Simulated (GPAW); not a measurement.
**Energy-loss spectra of CuI (Marshite) at finite momentum**

What would EELS show for CuI (Marshite) at finite q? The cell comes from an older database entry, whose edges can differ from later determinations, mostly by under a per cent.

Program: GPAW 26.7.0. Level of theory: DFT, PBE, plane-wave PAW (GPAW data sets), scalar-relativistic, RPA, finite momentum transfer. Results are calculated unless marked as measured.

The database entry behind the starting cell differs from later determinations by our own check (about 0.15 % long (mineral sample)), so it need not match the best structure at ambient conditions.

## 1. The structure

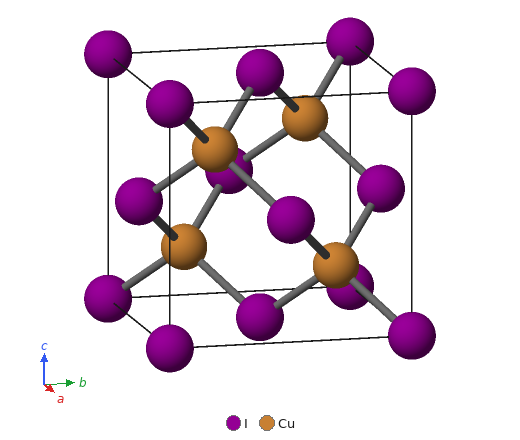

Start, viewed slightly off an axis; iodine purple, copper orange. This picture shows the conventional cell, with its axes. Bonds to atoms that aren't drawn are left out. Some periodic images of atoms are drawn too.

Coordinates:

```
I Cu
1.0
     0.00000    3.03150    3.03150
     3.03150    0.00000    3.03150
     3.03150    3.03150    0.00000
I Cu
1 1
Cartesian
  0.0000 0.0000 0.0000
  4.5473 4.5473 4.5473
```

## 2. Ground state

First the ground state: is it a metal or has it a gap?

This step: DFT, PBE, plane-wave PAW (GPAW data sets), scalar-relativistic, ground state (GPAW 26.7.0).

gs.py reads:

```python
from ase import Atoms
from ase.dft.bandgap import bandgap
from gpaw import GPAW, PW, FermiDirac

atoms = Atoms(['I', 'Cu'],
              cell=[[0.000000000000, 3.031500000000, 3.031500000000],
                    [3.031500000000, 0.000000000000, 3.031500000000],
                    [3.031500000000, 3.031500000000, 0.000000000000]],
              scaled_positions=[[0.000000000000, 0.000000000000, 0.000000000000],
                                [0.750000000000, 0.750000000000, 0.750000000000]],
              pbc=[True, True, True])
atoms.calc = GPAW(mode=PW(500), xc='PBE', kpts={'size': (6, 6, 6), 'gamma': True},
                  occupations=FermiDirac(0.05), maxiter=150, txt='gs.txt')
print('energy (eV)', atoms.get_potential_energy())
print('Fermi level (eV)', atoms.calc.get_fermi_level())
print('valence electrons', atoms.calc.get_number_of_electrons())
print('gap (eV)', bandgap(atoms.calc, output=None)[0])
print('direct gap (eV)', bandgap(atoms.calc, direct=True, output=None)[0])
atoms.calc.write('gs.gpw')
```

The run is started by

```
$ OMP_NUM_THREADS=1 python gs.py
```

Numbers of over 12 decimals in the logs are rounded to 6 here.

The program printed:

```text
__  _  _
 | _ |_)|_||  |
 |__||  | ||/\| - 26.7.0

Versions:
  Python: 3.12.14
  ASE:    3.29.0
  Numpy:  2.5.5
  Scipy:  1.18.1
  Libxc:  7.0.0

Input parameters:
  mode=PW(ecut=500.0),
  kpts=MonkhorstPack(size=(6, 6, 6), gamma=True),
  maxiter=150,
  occupations=Occupations(name='fermi-dirac', width=0.05, fixmagmom=False),
  xc=XC(name='PBE')

Diagonalizing LCAO Hamiltonian
Converting LCAO to pw mode

[...]
|          1 |         0.824 |     2.000 |
|          2 |         0.824 |     2.000 |
[...]
|         11 |         9.359 |     0.000 |
|         12 |         9.359 |     0.000 |

Gap: 1.137 eV
Transition (v -> c):
  (s=0, k=0, n=8, [0.00, 0.00, 0.00]) -> (s=0, k=0, n=9, [0.00, 0.00, 0.00])
No difference between direct/indirect transitions

--- standard output ---
energy (eV) -5.441324
Fermi level (eV) 5.073370
valence electrons 18.0
gap (eV) 1.137254
direct gap (eV) 1.137254
[key lines of the parts left out:]
Converged in 9 steps
Free energy:      -5.441324
dipole moment: (-27.537024, -27.537024, -27.537024)  # |e|*Ang
```

Wall time 7.3 s (1 thread of Arm Neoverse V1, shared host); peak memory 0.14 GiB.

Numbers from this step:

```
energy                 : -5.441 eV
Fermi energy           : 5.073 eV
gap on the k-mesh      : 1.137 eV
direct gap on the mesh : 1.137 eV
electrons              : 18
```

There is a gap, 1.14 eV on this mesh (points off the mesh can give less).

## 3. Bands for the response

At the fixed density, many empty bands are solved on the mesh of the response, since the spectrum sums over them.

This step: DFT, PBE, plane-wave PAW (GPAW data sets), scalar-relativistic, bands at fixed density (GPAW 26.7.0).

nscf.py reads:

```python
from ase.dft.bandgap import bandgap
from gpaw import GPAW, FermiDirac

calc = GPAW('gs.gpw').fixed_density(kpts={'size': (10, 10, 10), 'gamma': True}, nbands=43, convergence={'bands': 37},
                                    occupations=FermiDirac(0.001), txt='nscf.txt')
print('gap (eV)', bandgap(calc, output=None)[0])
print('direct gap (eV)', bandgap(calc, direct=True, output=None)[0])
print('top band over the Fermi level (eV)', min(calc.get_eigenvalues(kpt=k)[36] for k in range(len(calc.get_ibz_k_points()))) - calc.get_fermi_level())
calc.write('full.gpw', mode='all')
```

The run is started by

```
$ OMP_NUM_THREADS=1 python nscf.py
```

The program printed:

```text
Diagonalizing LCAO Hamiltonian
Converting LCAO to pw mode
convergence criteria:
- Maximum integral of absolute [eigenst]ate change: 4e-08 eV^2 / valence electron
maximum number of iterations: 150

SCF iterations
|iter     |      energy | eigst |  dens |
|iter:   1||             | +3.58 |       |
|iter:   2||             | +2.09 |       |
|iter:   3||             | +1.15 |       |
[...]
|iter:  16||             | -6.91 |       |
|iter:  17||             | -7.38 |       |
|iter:  18||             | -7.80c|       |
SCF steps: 18
  __  _  _
 | _ |_)|_||  |
 |__||  | ||/\| - 26.7.0

Versions:
  Python: 3.12.14
  ASE:    3.29.0
  Numpy:  2.5.5
  Scipy:  1.18.1
  Libxc:  7.0.0

Input parameters:
  mode=PW(ecut=500.0),
  convergence={'bands': 37},
  gpts=array([24, 24, 24]),
  kpts=MonkhorstPack(size=(10, 10, 10), gamma=True),
  maxiter=150,
  nbands=43,
  occupations=Occupations(name='fermi-dirac', width=0.001, fixmagmom=False),
  parallel={},
  xc=XC(name='PBE')

--- standard output ---
gap (eV) 1.137254
direct gap (eV) 1.137254
top band over the Fermi level (eV) 29.621452
```

Wall time 89 s (1 thread); peak memory 0.21 GiB.

## 4. Loss at finite momentum

At finite momentum transfer the loss function −Im 1/ε shows plasmons and single-particle transitions.

This step: DFT, PBE, plane-wave PAW (GPAW data sets), scalar-relativistic, RPA, finite momentum transfer (GPAW 26.7.0).

eels.py reads:

```python
import numpy as np
from gpaw.response.df import DielectricFunction

df = DielectricFunction('full.gpw', frequencies={'type': 'nonlinear', 'domega0': 0.03, 'omega2': 8},
                        ecut=60,
                        eta=0.2,
                        nbands=37,
                        txt='df.txt')
for i, q_c in enumerate([[0.1000000000, 0.0000000000, 0.0000000000], [0.2000000000, 0.0000000000, 0.0000000000], [0.5000000000, 0.0000000000, 0.0000000000]]):
    df.get_eels_spectrum(xc='RPA', q_c=np.array(q_c), filename=f'eels_{i}.csv')
```

The run is started by

```
$ OMP_NUM_THREADS=1 python eels.py
```

The program printed:

```text
Using integrator: PointIntegrator
NonLinearFrequencyDescriptor(from 0.000 to 49.084 eV, 463 points)
Nonperiodic BCs:  [False False False]
Using integrator: PointIntegrator
NonLinearFrequencyDescriptor(from 0.000 to 49.084 eV, 463 points)
Nonperiodic BCs:  [False False False]

Calculating chi0 body with:
    Ground state adapter containing:
    Number of spins: 1
    Number of kpoints: 1000
    Number of irreducible kpoints: 47
    Number of completely occupied states: 9
    Number of partially occupied states: 9

    Linear response parametrization:
    q_c: [0.1, 0.0, 0.0]
    Number of frequency points: 463
    Planewave cutoff: 60.0
    Number of bands: 37
    Number of planewaves: 59
    Broadening (eta): 0.2

Integrating chi0 body.

Symmetries of q_c:
    Direct symmetries (Uq -> q): 6
    Indirect symmetries (TUq -> q): 0
In total 6 allowed symmetries.

220 groups of equivalent kpoints. 78.0% reduction.

Integral kind: spectral function
```

The job ended after 46 s (1 thread; peak memory 0.31 GiB).

Read-outs, printed or worked out from the files:

- centre of weight of the strongest loss peak in the window: 17.60 eV

The loss function −Im 1/ε(q,E) has structure finer than the step of the table below, so its rows give means over 2 eV, whole bins alone (the curve runs from 0 to 29.5 eV). Peaks (eV: height): q = 0.18 Å⁻¹ 16.2: 1.42, 18.3: 1.53; q = 0.36 Å⁻¹ 18.3: 1.45; q = 0.90 Å⁻¹ 21.8: 1.15.

The momentum lies along (-0.58, 0.58, 0.58); shown as far as the bands summed reach, 29 eV; sum at mesh points, not converged in k. Table of loss function −Im 1/ε(q,E) by energy loss; means over each step:

```csv
energy loss (eV),q = 0.18 Å⁻¹,q = 0.36 Å⁻¹,q = 0.90 Å⁻¹
2,0.0237,0.0138,0.00444
4,0.0906,0.0778,0.0372
6,0.130,0.120,0.0843
8,0.254,0.239,0.164
10,0.368,0.358,0.261
12,0.725,0.654,0.395
14,1.12,1.05,0.613
16,1.33,1.19,0.644
18,1.36,1.33,0.938
20,1.20,1.23,1.04
22,0.955,0.992,1.06
24,0.783,0.796,0.925
26,0.636,0.650,0.808
28,0.513,0.518,0.640
```

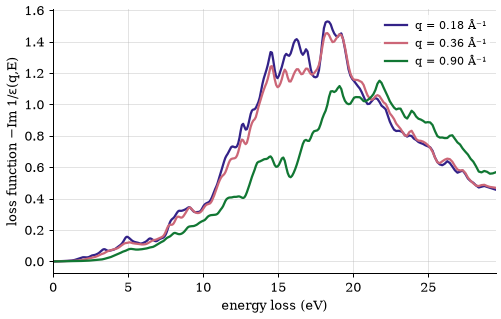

Loss function −Im 1/ε(q,E), plotted against energy loss.

## 5. Results

```yaml
centre_of_weight_of_the_strongest_loss_peak_in_the_window: 17.6 eV
```

At q = 0.18 Å⁻¹ the loss function has distinct maxima near 14.5 eV, 16.2 eV and 18.3 eV. Heights and fine structure depend on the k-mesh and the broadening typed. Spin-orbit coupling is left out although heavy atoms are present. The window ends at 29 eV, and stronger loss can lie above it. Excitons are missing, and the PBE gap sets the onset of loss too low as a rule.

[Machine, clock and banner lines and Python warnings are left out of the logs.]

[Logs are printed without paths, hosts, clocks, repeated set-up lines and the standing remarks that a program may print on its own settings, such as how far it seeks lower states.]

[Hosts, paths, dates, database ids (printed as entryN), source tags and the programs' standing remarks are cut or masked in the printed files.]
